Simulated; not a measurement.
# Cr3As: magnetic states

This session on Cr3As sets out to make a base run at the listed cell, then find which magnetic order is lowest.

Computed with an electronic-structure code (DFT PBE, scalar-relativistic, plane waves, PAW, unless a step's input says otherwise).

### Step 1. Starting point

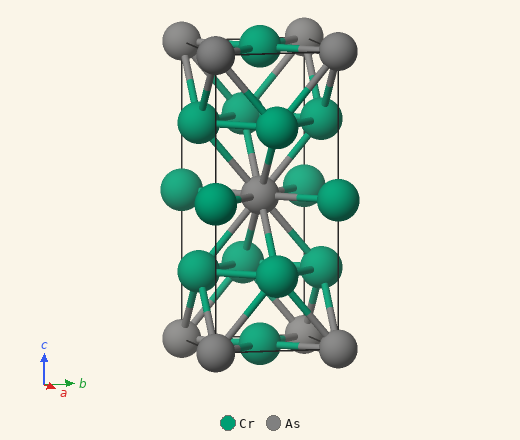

The starting structure, seen slightly off an axis (chromium teal, arsenic grey). Atoms on the faces are drawn again on the opposite ones. The cell drawn here is the conventional one.

Structure file:

```cif
data_structure
_symmetry_space_group_name_H-M 'I4/mmm'
_symmetry_Int_Tables_number 139
_cell_length_a 3.4714
_cell_length_b 3.4714
_cell_length_c 8.1813
_cell_angle_alpha 90.000
_cell_angle_beta 90.000
_cell_angle_gamma 90.000
_cell_volume 98.59
loop_
_atom_site_label
_atom_site_type_symbol
_atom_site_symmetry_multiplicity
_atom_site_Wyckoff_symbol
_atom_site_fract_x
_atom_site_fract_y
_atom_site_fract_z
_atom_site_occupancy
Cr1 Cr 4 d 0.00000 0.50000 0.25000 1
Cr2 Cr 2 b 0.50000 0.50000 0.00000 1
As1 As 2 a 0.00000 0.00000 0.00000 1
```

The structure comes from the Materials Project (structure only); it is used as listed.

### Step 2. A first look at the start

Input file input.yaml:

```yaml
crystal:
  lattice:
    - [-1.735721, 1.735721, 4.09065]
    - [1.735721, -1.735721, 4.09065]
    - [1.735721, 1.735721, -4.09065]
  atoms:
    - { symbol: Cr, position: [0.75, 0.25, 0.5] }
    - { symbol: Cr, position: [0.25, 0.75, 0.5] }
    - { symbol: Cr, position: [0.5, 0.5, 0.0], spin: 3.0 }
    - { symbol: As, position: [0.0, 0.0, 0.0] }
basis:
  ecutwfc: 420
kpoints:
  mp_grid: { grid: [8, 8, 8] }
hamiltonian:
  xc: pbe
scf:
  occupations: { method: gaussian, width: 0.1 }
output:
  forces: true
  stress: true
  eigenvalues: true
  populations: true
magnetization:
  spin_polarized: true
```

The run is started by

```console
dft run input.yaml --threads 1 --pin off --max-ram 2560MiB --backend cpu --events-out ev --progress --plain --runs-dir out
```

The log of the run:

```text
Warning: RAYON_NUM_THREADS=1 ignored (pool sized by the plan → 1); use --threads N
Engine: dft, aarch64-unknown-linux-gnu
Pseudopotentials: kind: paw
Pseudopotential: Cr, paw, valence charge 14, recommended cutoff 420 eV (normal), Cr.paw
Pseudopotential: As, paw, valence charge 15, recommended cutoff 420 eV (normal), As.paw
Functional definition: PBE
  parameter kappa = 0.804
  parameter beta = 0.06672455060314922
  exchange = pbe_x(kappa = kappa, mu = beta*pi^2/3)
  correlation = pbe_c(beta = beta)
Crystal: 4 atoms, lattice volume = 49.296 Å³
Basis set: ecut = 420 eV, 941 PW (Γ), exchange–correlation on 64×64×64 points (8 copies of the dense FFT grid, shifted against one another)
Bands: 36, of which v1, the nominal top of the filled ones, is band 29 counted from 1 (28 counted from 0)
Symmetry: 16 space group operations
Space group: I4/mmm (ITA 139), of the structure as read, at distance tolerance 3.7e-5 Å
Magnetic group: BNS 139.531 (UNI 1191), of the structure as read, at distance tolerance 3.7e-5 Å
k-points: 59 of 512
Non-local potential: Cr, projectors of the file, l = 0: 3, l = 1: 2, l = 2: 3, l = 3: 1
Non-local potential: As, projectors of the file, l = 0: 2, l = 1: 2, l = 2: 3, l = 3: 1
PAW form: soft (Blöchl's): semilocal exchange-correlation on the pseudo side does not see the compensation charge
PAW one-centre angular grid: Cr, 590 points (default); XC on 64 Gauss nodes
PAW one-centre angular grid: As, 590 points (default); XC on 64 Gauss nodes
Initial density: superposition of atomic densities (chi_scale 0.1, normalization cell, long waves kept (reshape's long-wave potential 0.00 eV rms))
Starting moments: Σ|m| = 3 μB on 1 of 4 sites
Initial wavefunctions: pseudopotential atomic-orbital guess
Functional: x = pbe(κ = 0.804, μ = 0.2195149727645171), c = pbe(β = 0.06672455060314922)
SCF iter   1: F=—  HF=-14993.389824 eV  |F-HF|=—  |Δ(HF+E_count)|=         —  Δρ=1.21e-1 (↑1.21e-1 ↓6.47e-2)  dr2=8.48e0  dr2_m=1.98e0  M=0.926 μB ∫|m|=1.457 μB  β_m=0.30  ethr=3.10e-3  ⟨swp⟩=4.4  Hψ=13403  notcnv=0
Mixer restart at iter 1: flushing history
preconditioner: auto → Kerker (q_TF=auto, 2.795 Å⁻¹)  [metal: Δε(μ)=0.011 eV  Ē_g=5.662 eV  σ=0.100 eV  W_gap=0.06  n_scr=14 (ndim 8)  ℏωp=25.4 eV  f_vac=0.000  D(μ)=3.08/eV (n_scr^D=32)]
spin=Collinear: Kerker preconditioning applied to the charge; magnetization (m = ρ↑ − ρ↓) channel mixes plain (no charge-response kernel on spin).
SCF iter   2: F=—  HF=-14990.190301 eV  |F-HF|=—  |Δ(HF+E_count)|=    3.20e0  Δρ=6.78e-2 (↑6.78e-2 ↓4.12e-2)  dr2=2.59e0  dr2_m=7.76e-1  M=0.986 μB ∫|m|=1.563 μB  β_m=0.47  ethr=3.10e-3  ⟨swp⟩=2.6  Hψ=8561  notcnv=0  defer=171
SCF iter   3: F=—  HF=-14988.974644 eV  |F-HF|=—  |Δ(HF+E_count)|=    1.22e0  Δρ=1.81e-2 (↑1.81e-2 ↓1.65e-2)  dr2=3.51e-1  dr2_m=6.26e-2  M=0.970 μB ∫|m|=1.640 μB  β_m=0.67  ethr=3.10e-3  ⟨swp⟩=2.1  Hψ=6043  notcnv=0  defer=171
SCF iter   4: F=—  HF=-14988.911030 eV  |F-HF|=—  |Δ(HF+E_count)|=   6.36e-2  Δρ=4.18e-3 (↑4.18e-3 ↓3.94e-3)  dr2=4.50e-2  dr2_m=2.76e-4  M=0.923 μB ∫|m|=1.616 μB  β_m=0.77  ethr=6.15e-4  ⟨swp⟩=2.2  Hψ=6992  notcnv=0  defer=143
SCF iter   5: F=—  HF=-14988.906974 eV  |F-HF|=—  |Δ(HF+E_count)|=   4.06e-3  Δρ=2.31e-3 (↑2.31e-3 ↓1.76e-3)  dr2=6.82e-3  dr2_m=2.40e-4  M=0.904 μB ∫|m|=1.590 μB  β_m=0.71  ethr=7.90e-5  ⟨swp⟩=2.5  Hψ=7754  notcnv=0  defer=143
SCF iter   6: F=—  HF=-14988.903640 eV  |F-HF|=—  |Δ(HF+E_count)|=   3.33e-3  Δρ=8.66e-4 (↑8.28e-4 ↓8.66e-4)  dr2=1.59e-3  dr2_m=7.91e-6  M=0.907 μB ∫|m|=1.592 μB  β_m=0.71  ethr=1.20e-5  ⟨swp⟩=2.0  Hψ=7370  notcnv=0  defer=143
SCF iter   7: F=—  HF=-14988.904302 eV  |F-HF|=—  |Δ(HF+E_count)|=   6.62e-4  Δρ=5.12e-4 (↑5.12e-4 ↓3.72e-4)  dr2=1.79e-4  dr2_m=2.01e-5  M=0.906 μB ∫|m|=1.586 μB  β_m=0.72  ethr=2.79e-6  ⟨swp⟩=2.0  Hψ=6147  notcnv=0  defer=143
SCF iter   8: F=—  HF=-14988.904403 eV  |F-HF|=—  |Δ(HF+E_count)|=   1.01e-4  Δρ=2.52e-4 (↑2.52e-4 ↓1.25e-4)  dr2=3.49e-5  dr2_m=7.07e-6  M=0.906 μB ∫|m|=1.584 μB  β_m=0.78  ethr=3.15e-7  ⟨swp⟩=2.0  Hψ=6875  notcnv=0  defer=143
SCF iter   9: F=—  HF=-14988.904414 eV  |F-HF|=—  |Δ(HF+E_count)|=   1.18e-5  Δρ=1.51e-4 (↑1.51e-4 ↓4.38e-5)  dr2=1.88e-5  dr2_m=1.95e-6  M=0.906 μB ∫|m|=1.582 μB  β_m=0.89  ethr=6.13e-8  ⟨swp⟩=2.3  Hψ=6271  notcnv=0  defer=143
SCF iter  10: F=—  HF=-14988.904415 eV  |F-HF|=—  |Δ(HF+E_count)|=   1.05e-6  Δρ=4.93e-5 (↑4.93e-5 ↓3.31e-5)  dr2=1.56e-6  dr2_m=4.02e-7  M=0.906 μB ∫|m|=1.581 μB  β_m=0.95  ethr=3.30e-8  ⟨swp⟩=2.0  Hψ=5353  notcnv=0  defer=143
SCF iter  11: F=—  HF=-14988.904415 eV  |F-HF|=—  |Δ(HF+E_count)|=   5.34e-7  Δρ=3.35e-5 (↑3.35e-5 ↓2.14e-5)  dr2=1.54e-6  dr2_m=2.49e-8  M=0.906 μB ∫|m|=1.581 μB  β_m=0.93  ethr=2.74e-9  ⟨swp⟩=2.0  Hψ=7537  notcnv=0  defer=143
SCF iter  12: F=—  HF=-14988.904415 eV  |F-HF|=—  |Δ(HF+E_count)|=   1.99e-7  Δρ=1.49e-5 (↑1.49e-5 ↓1.36e-5)  dr2=4.78e-7  dr2_m=3.87e-9  M=0.906 μB ∫|m|=1.581 μB  β_m=0.97  ethr=2.70e-9  ⟨swp⟩=2.0  Hψ=5086  notcnv=0  defer=143
SCF iter  13: F=—  HF=-14988.904415 eV  |F-HF|=—  |Δ(HF+E_count)|=   2.94e-8  Δρ=4.66e-6 (↑4.66e-6 ↓4.27e-6)  dr2=3.76e-8  dr2_m=1.42e-10  M=0.906 μB ∫|m|=1.581 μB  β_m=0.95  ethr=8.38e-10  ⟨swp⟩=2.0  Hψ=5232  notcnv=0  defer=143
SCF iter  14: F=-14988.904415 eV  HF=-14988.904415 eV  |F-HF|=1.91e-10  |Δ(HF+E_count)|=   8.08e-9  Δρ=7.33e-7 (↑7.33e-7 ↓5.62e-7)  dr2=4.66e-10  dr2_m=5.39e-11  M=0.906 μB ∫|m|=1.581 μB  ethr=6.59e-11  ⟨swp⟩=5.1  Hψ=15131  notcnv=0
SCF 1 converged in 14 iterations: F = -14988.904415 eV  dr2 = 4.66e-10
Symmetry: 8 space group operations
k-points: 59 of 512 (time reversal used)
Initial density: read from a saved state, or passed on in memory by an earlier SCF of this step, an earlier step, the calling program or the single point that the run made first
Starting moments: Σ|m| = 3 μB on 1 of 4 sites; this step starts from the density that it was given
Initial wavefunctions: those read from a saved state, or passed on in memory by an earlier step or the calling program
iter 1 solved again at ethr=1.00e-12 eV; its pass at ethr=1.75e-6 eV (dr2=4.65e-10 eV) is discarded
SCF iter   1: F=—  HF=-14988.904415 eV  |F-HF|=—  |Δ(HF+E_count)|=         —  Δρ=7.33e-7 (↑7.33e-7 ↓5.61e-7)  dr2=4.65e-10  dr2_m=5.38e-11  M=0.906 μB ∫|m|=1.581 μB  ethr=1.00e-12  ⟨swp⟩=1.0  Hψ=18274  notcnv=0
preconditioner: auto → Kerker (q_TF=auto, 2.795 Å⁻¹)  [metal: Δε(μ)=0.019 eV  Ē_g=4.987 eV  σ=0.100 eV  W_gap=0.11  n_scr=14 (ndim 8)  ℏωp=25.4 eV  f_vac=0.000  D(μ)=3.29/eV (n_scr^D=32)]
spin=Collinear: Kerker preconditioning applied to the charge; magnetization (m = ρ↑ − ρ↓) channel mixes plain (no charge-response kernel on spin).
SCF iter   2: F=—  HF=-14988.943536 eV  |F-HF|=—  |Δ(HF+E_count)|=   3.91e-2  Δρ=1.84e-2 (↑1.48e-2 ↓1.84e-2)  dr2=6.99e-1  dr2_m=1.22e-2  M=0.880 μB ∫|m|=3.505 μB  ethr=1.75e-6  ⟨swp⟩=1.0  Hψ=18668  notcnv=0
SCF iter   3: F=—  HF=-14988.913393 eV  |F-HF|=—  |Δ(HF+E_count)|=   3.01e-2  Δρ=4.00e-3 (↑2.96e-3 ↓4.00e-3)  dr2=2.30e-2  dr2_m=2.16e-4  M=0.784 μB ∫|m|=3.253 μB  ethr=1.75e-6  ⟨swp⟩=1.0  Hψ=13145  notcnv=0
SCF iter   4: F=—  HF=-14988.911356 eV  |F-HF|=—  |Δ(HF+E_count)|=   2.04e-3  Δρ=5.16e-4 (↑3.78e-4 ↓5.16e-4)  dr2=3.84e-4  dr2_m=3.42e-5  M=0.785 μB ∫|m|=3.118 μB  ethr=1.75e-6  ⟨swp⟩=1.0  Hψ=10574  notcnv=0
this SCF's setup event announced max_iter 4: a cap that the engine derives, which gives way to 186 iterations because this look along open shells stands lower than the state that it set out from. From here on the SCF can send more iterations than it announced.
SCF iter   5: F=—  HF=-14988.911426 eV  |F-HF|=—  |Δ(HF+E_count)|=   6.97e-5  Δρ=8.11e-5 (↑8.11e-5 ↓4.23e-5)  dr2=3.18e-6  dr2_m=1.17e-6  M=0.781 μB ∫|m|=3.055 μB  ethr=8.41e-7  ⟨swp⟩=1.0  Hψ=9474  notcnv=0
SCF iter   6: F=—  HF=-14988.911431 eV  |F-HF|=—  |Δ(HF+E_count)|=   5.35e-6  Δρ=1.59e-5 (↑1.32e-5 ↓1.59e-5)  dr2=1.51e-7  dr2_m=5.51e-8  M=0.781 μB ∫|m|=3.035 μB  ethr=1.00e-8  ⟨swp⟩=1.0  Hψ=10192  notcnv=0
SCF iter   7: F=-14988.911431 eV  HF=-14988.911431 eV  |F-HF|=2.93e-8  |Δ(HF+E_count)|=   6.76e-8  Δρ=4.63e-6 (↑4.63e-6 ↓4.05e-6)  dr2=3.12e-8  dr2_m=2.83e-9  M=0.781 μB ∫|m|=3.033 μB  ethr=1.75e-10  ⟨swp⟩=1.0  Hψ=10488  notcnv=0
SCF iter   8: F=-14988.911431 eV  HF=-14988.911431 eV  |F-HF|=2.94e-8  |Δ(HF+E_count)|=  1.82e-11  Δρ=4.64e-6 (↑4.64e-6 ↓4.06e-6)  dr2=3.13e-8  dr2_m=2.85e-9  M=0.781 μB ∫|m|=3.033 μB  ethr=5.48e-11  ⟨swp⟩=1.0  Hψ=12391  notcnv=0
SCF 2 converged in 8 iterations: F = -14988.911431 eV  dr2 = 3.13e-8
iter 1 solved again at ethr=5.51e-11 eV; its pass at ethr=3.10e-3 eV (dr2=3.14e-8 eV) is discarded
SCF iter   1: F=—  HF=-14988.911431 eV  |F-HF|=—  |Δ(HF+E_count)|=         —  Δρ=4.64e-6 (↑4.64e-6 ↓4.06e-6)  dr2=3.13e-8  dr2_m=2.85e-9  M=0.781 μB ∫|m|=3.033 μB  β_m=0.30  ethr=5.51e-11  ⟨swp⟩=1.2  Hψ=13584  notcnv=0
preconditioner: auto → Kerker (q_TF=auto, 2.795 Å⁻¹)  [metal: Δε(μ)=0.006 eV  Ē_g=5.037 eV  σ=0.100 eV  W_gap=0.04  n_scr=14 (ndim 8)  ℏωp=25.4 eV  f_vac=0.000  D(μ)=3.13/eV (n_scr^D=32)]
spin=Collinear: Kerker preconditioning applied to the charge; magnetization (m = ρ↑ − ρ↓) channel mixes plain (no charge-response kernel on spin).
SCF iter   2: F=-14988.911431 eV  HF=-14988.911431 eV  |F-HF|=5.87e-8  |Δ(HF+E_count)|=   1.52e-9  Δρ=6.02e-6 (↑6.02e-6 ↓5.91e-6)  dr2=6.16e-8  dr2_m=5.66e-9  M=0.781 μB ∫|m|=3.033 μB  ethr=5.49e-11  ⟨swp⟩=3.8  Hψ=10169  notcnv=0
SCF 3 converged in 2 iterations: F = -14988.911431 eV  dr2 = 6.16e-8
SCF converged after 2 iterations
Stability not told: the lowest value that the SCF's own minimisation read on its close, 9.6e-2 (residual 8.6e-4), is positive but too near zero to vouch for directions that it does not look along: no lower mode is shown, and none is ruled out
Magnetization: 0.7810 μB (28.8905 up, 28.1095 down)
Absolute magnetization: 3.0320 μB (∫|ρ↑−ρ↓|, with the PAW one-centre terms)
Spin contamination: 0.5538 ħ² per cell (⟨S²⟩ above its minimum at these occupations)
Per-site moments (μB) at R_I (Å): [(-1.004216020846341, 1.0125555737120138), (0.6321766790023942, 1.0125555737120138), (1.1071031200814638, 1.0125555737120138), (-0.016113209259759165, 1.0125555737120138)]
Free energy (F): -14988.911431 eV
Harris-Foulkes:  -14988.911431 eV  (|F-HF|=5.87e-8)
Internal energy: -14988.895803 eV  (E = F + TS)
E sigma→0 (E₀):  -14988.903617 eV
Entropy (-TS):   -0.015628 eV (-3.907 meV/atom)
Fermi energy:    19.063798 eV
--- Per-component energies (eV) ---
  E_band       = -559.763918
  E_kinetic    = 1141.418430
  E_local      = -4772.864533  (includes V_loc(G=0)·N_el)
  E_nonlocal   = -427.615787
  E_hartree    = 2306.883194
  E_xc         = -500.698504
  E_vxc        = -617.331498  (∫ρ·V_xc dr)
  E_paw        = -5426.888029  (= ΣΔE_a)
  E_vpaw       = -497.136919  (= ΣTr[D̂ρ^β])
  E_aug_tail   = 0.001130  (compensation charges beyond the density's cutoff)
  E_ewald      = -7309.131705
  E_smearing   = -0.015628  (= −TS)
  E_closure    = 0.000000  (closes the sum)
  Σ components = -14988.911431   (vs F -14988.911431, Δ=0.00e0)
--- Forces (eV/Å), atoms counted from 1 ---
  atom   1  Cr    -0.00000000     0.00000000     0.00000000
  atom   2  Cr     0.00000000     0.00000000    -0.00000000
  atom   3  Cr     0.00000000     0.00000000     0.00000000
  atom   4  As    -0.00000000     0.00000000     0.00000000
  max |Σ_I F_I| component: 8.27e-19 eV/Å
--- Stress (GPa, compression-positive) ---
        2.003646       0.000000       0.000000
        0.000000       2.003646       0.000000
        0.000000       0.000000      -0.292371
  P = ⅓ Tr σ = 1.2383 GPa (12.383 kbar)
--- Band table (eV; the first three rows and the last of 118) ---
  k-point 0 ↑: bands = ["-52.9433", "-52.8368", "-51.9333", "-24.3981", "-24.3865", "-24.3865", "-24.2959", "-24.2959", "-24.0582", "-23.3657", "-23.2215", "-23.2215", "-17.2483", "-17.2265", "-17.2265", "-17.2151", "-17.1965", "5.1917", "14.0050", "14.3627", "15.5638", "15.5638", "16.2387", "16.3434", "16.6409", "17.8856", "17.8856", "18.4397", "18.5521", "19.6991", "20.2350", "20.2350", "21.2124", "21.4041", "21.4041", "21.6332"]
  k-point 1 ↑: bands = ["-52.9402", "-52.8366", "-51.9358", "-24.4107", "-24.3895", "-24.3867", "-24.2888", "-24.2574", "-24.0614", "-23.3683", "-23.2725", "-23.2173", "-17.2468", "-17.2270", "-17.2264", "-17.2125", "-17.1945", "5.5103", "14.0552", "14.3496", "14.8322", "15.0485", "16.5304", "16.6095", "16.9773", "17.5132", "17.9703", "18.4049", "18.7967", "19.7246", "20.1294", "20.5900", "20.6058", "20.9024", "21.4451", "21.5969"]
  k-point 2 ↑: bands = ["-52.9334", "-52.8370", "-51.9403", "-24.4348", "-24.4063", "-24.3971", "-24.2551", "-24.2290", "-24.0728", "-23.3743", "-23.3204", "-23.2067", "-17.2446", "-17.2281", "-17.2264", "-17.2100", "-17.1901", "6.2924", "12.9859", "14.1663", "14.5043", "15.5811", "16.6739", "16.8569", "16.8993", "17.6926", "17.9272", "18.4905", "18.8525", "19.3642", "20.0573", "20.2555", "20.4695", "21.0125", "21.1734", "22.1110"]
  k-point 58 ↓: bands = ["-53.0415", "-52.1456", "-51.7303", "-24.4826", "-24.4698", "-24.4698", "-23.5630", "-23.4521", "-23.4521", "-23.1335", "-23.1335", "-23.1327", "-17.2489", "-17.2328", "-17.2328", "-17.2186", "-17.2081", "5.8425", "11.5175", "14.8496", "16.0523", "16.3021", "16.3021", "16.3923", "17.0723", "17.3819", "17.3819", "18.8927", "19.8096", "19.9949", "19.9949", "20.8990", "20.8990", "20.9945", "21.2039", "22.0994"]
--- Löwdin populations: 4 sites ---
  site symbol       q [e]    m [muB]
     0     Cr     13.8377    -1.1429
     1     Cr     13.8639     0.7264
     2     Cr     13.8658     1.2382
     3     As     15.1154    -0.0395
  spilling = 0.005562 (of n_electrons = 57.000000)
```

Run time: 2.3 min. Hardware: 1 thread of Arm Neoverse V2, shared host; peak memory 0.89 GiB.

Per atom:

```csv
atom,moment in the atom's sphere (μB),Löwdin electrons
Cr1,-1.00,13.84
Cr2,0.63,13.86
Cr3,1.11,13.87
As4,-0.02,15.12
```

The Löwdin counts miss 0.32 of the 57 electrons, which the atomic orbitals do not span, so they are no charges.

Read-out: pressure 1.2 GPa, largest force 0.00 eV/Å, gap on this mesh none (metal). The gap decides the next run's mesh: 16×16×16 points.

(Part 1 of 4 ends here.)
